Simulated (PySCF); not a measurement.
Single-point calculation of CH2F

CH2F, multiplicity 2, SMILES [CH2]F, computed with B3LYP/def2-mTZVP, ROKS, dispersion D3(op), sfX2C (PySCF 2.14.0).

The geometry was optimised with HSE03/pcseg-0.

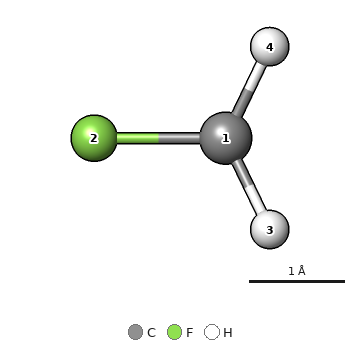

**Figure 1.** The structure (ball-and-stick view, seen on its broad side; atoms are numbered from 1 in the order of the input). Bond lengths as drawn: C–F 1.38 Å and C–H 1.08 Å.

### Input (input.py)
```python
# [CH2]F
from pyscf import gto, dft

system = gto.M(
    atom='''
C    0.040781  -0.060343  -0.035948
F    1.080012   0.680016   0.501789
H   -0.847903   0.501962  -0.295473
H    0.074647  -1.124849   0.161479
''',
    spin=1,
    basis='def2-mtzvp',
    verbose=4,
    max_memory=1860,
)

mf = dft.ROKS(system, xc='b3lyp')
mf = mf.sfx2c1e()
mf = mf.density_fit(auxbasis='cc-pvtz-jkfit')
mf.max_cycle = 100
mf.disp = 'd3op'
mf.kernel()

energy = mf.e_tot
print('E(%s) = %.9f' % ('B3LYP', energy))
```

Machine: 1 thread of Arm Neoverse V1, 24 GiB of memory available, shared host.

Launched with:
```bash
OMP_NUM_THREADS=1 python input.py
```

### The program's output
```
PySCF version 2.14.0

[INPUT] num. atoms = 4
[INPUT] num. electrons = 17
[INPUT] charge = 0
[INPUT] spin (= nelec alpha-beta = 2S) = 1
[INPUT] symmetry False subgroup None
[INPUT] Mole.unit = angstrom
[INPUT] Symbol           X                Y                Z      unit          X                Y                Z       unit  Magmom
[INPUT]  1 C      0.040781000000  -0.060343000000  -0.035948000000 AA    0.077064921086  -0.114031743535  -0.067931874726 Bohr   0.0
[INPUT]  2 F      1.080012000000   0.680016000000   0.501789000000 AA    2.040926891244   1.285044000322   0.948243782319 Bohr   0.0
[INPUT]  3 H     -0.847903000000   0.501962000000  -0.295473000000 AA   -1.602304450197   0.948570704939  -0.558363047204 Bohr   0.0
[INPUT]  4 H      0.074647000000  -1.124849000000   0.161479000000 AA    0.141062386020  -2.125656541491   0.305151084869 Bohr   0.0

nuclear repulsion = 31.3236539506384
number of shells = 24
number of NR pGTOs = 78
number of NR cGTOs = 44
basis = def2-mtzvp
ecp = {}

******** <class 'pyscf.df.df_jk.DFsfX2C1eROKS'> ********
method = DFsfX2C1eROKS
initial guess = minao
damping factor = 0
level_shift factor = 0
DIIS = <class 'pyscf.scf.diis.CDIIS'>
diis_start_cycle = 1
diis_space = 8
diis_damp = 0
SCF conv_tol = 1e-09
SCF conv_tol_grad = None
SCF max_cycles = 100
direct_scf = False
num. doubly occ = 8  num. singly occ = 1
XC library pyscf.dft.libxc version 7.0.0
    S. Lehtola, C. Steigemann, M. J.T. Oliveira, and M. A.L. Marques.,  SoftwareX 7, 1–5 (2018)
XC functionals = b3lyp
    P. J. Stephens, F. J. Devlin, C. F. Chabalowski, and M. J. Frisch.,  J. Phys. Chem. 98, 11623 (1994)
radial grids:
    Treutler-Ahlrichs [JCP 102, 346 (1995); DOI:10.1063/1.469408] (M4) radial grids

becke partition: Becke, JCP 88, 2547 (1988); DOI:10.1063/1.454033
pruning grids: <function nwchem_prune>
grids dens level: 3
symmetrized grids: False
atomic radii adjust function: <function treutler_atomic_radii_adjust>
small_rho_cutoff = 0

******** <class 'pyscf.x2c.sfx2c1e.SpinFreeX2CHelper'> ********
approx = 1e
xuncontract = 1
Set gradient conv threshold to 3.16228e-05
tot grids = 48000
******** <class 'pyscf.df.df.DF'> ********
auxbasis = cc-pvtz-jkfit
Calc dispersion correction with DFTD3.
Parameters: xc=b3lyp, version=d3op, atm=False
init E= -139.211923986249
  HOMO = -0.166291308010383  LUMO = 0.0267504664547869  gap/eV = 5.25293
cycle= 1 E= -139.193235486068  delta_E= 0.0187  |g|= 0.42  |ddm|= 0.953
  HOMO = -0.153377004423081  LUMO = 0.0489991683961861  gap/eV = 5.50694
cycle= 2 E= -139.10723471868  delta_E= 0.086  |g|= 0.822  |ddm|= 0.444
  HOMO = -0.144725347909976  LUMO = 0.0594487166538074  gap/eV = 5.55586
cycle= 3 E= -139.221613089459  delta_E= -0.114  |g|= 0.0522  |ddm|= 0.307
  HOMO = -0.151623326533905  LUMO = 0.0581825632201462  gap/eV = 5.70911
cycle= 4 E= -139.222190050612  delta_E= -0.000577  |g|= 0.011  |ddm|= 0.0324
  HOMO = -0.14755256940731  LUMO = 0.0592867902813138  gap/eV = 5.62839
cycle= 5 E= -139.222220131581  delta_E= -3.01e-05  |g|= 0.00463  |ddm|= 0.0087
  HOMO = -0.148369663024571  LUMO = 0.0590161905111183  gap/eV = 5.64326
cycle= 6 E= -139.222226050115  delta_E= -5.92e-06  |g|= 0.000491  |ddm|= 0.00297
  HOMO = -0.148313525420612  LUMO = 0.059036812518272  gap/eV = 5.64229
cycle= 7 E= -139.222226138913  delta_E= -8.88e-08  |g|= 0.000123  |ddm|= 0.000944
  HOMO = -0.148308541490728  LUMO = 0.0590333082044285  gap/eV = 5.64206
cycle= 8 E= -139.222226144554  delta_E= -5.64e-09  |g|= 1.29e-05  |ddm|= 0.000194
  HOMO = -0.148307498952121  LUMO = 0.0590344019974918  gap/eV = 5.64206
cycle= 9 E= -139.222226144707  delta_E= -1.53e-10  |g|= 2.6e-06  |ddm|= 4.32e-05
  HOMO = -0.148307925396463  LUMO = 0.0590339403730601  gap/eV = 5.64206
```

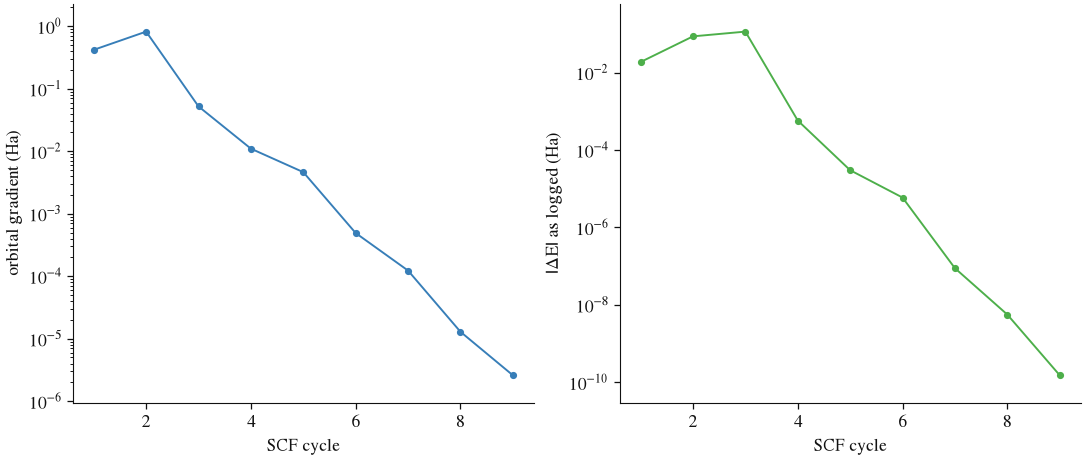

**Figure 2.** Convergence of the self-consistent field: orbital gradient and size of the energy change against the SCF cycle. The residual falls almost steadily, with no more than small rises.

```
Extra cycle  E= -139.22222614471  delta_E= -2.59e-12  |g|= 2.82e-06  |ddm|= 3.36e-06
converged SCF energy = -139.22222614471
E(B3LYP) = -139.222226145
```

### Summary

| quantity | value |
| --- | --- |
| outcome | converged |
| total energy | −139.222226 hartree |
| dispersion energy | −0.000222 hartree |
| basis functions | 44 |
| ⟨S²⟩ | 0.750 |
| dipole moment | 1.63 D |
| wall time | 3.6 s |
| peak memory | 0.2 GiB |
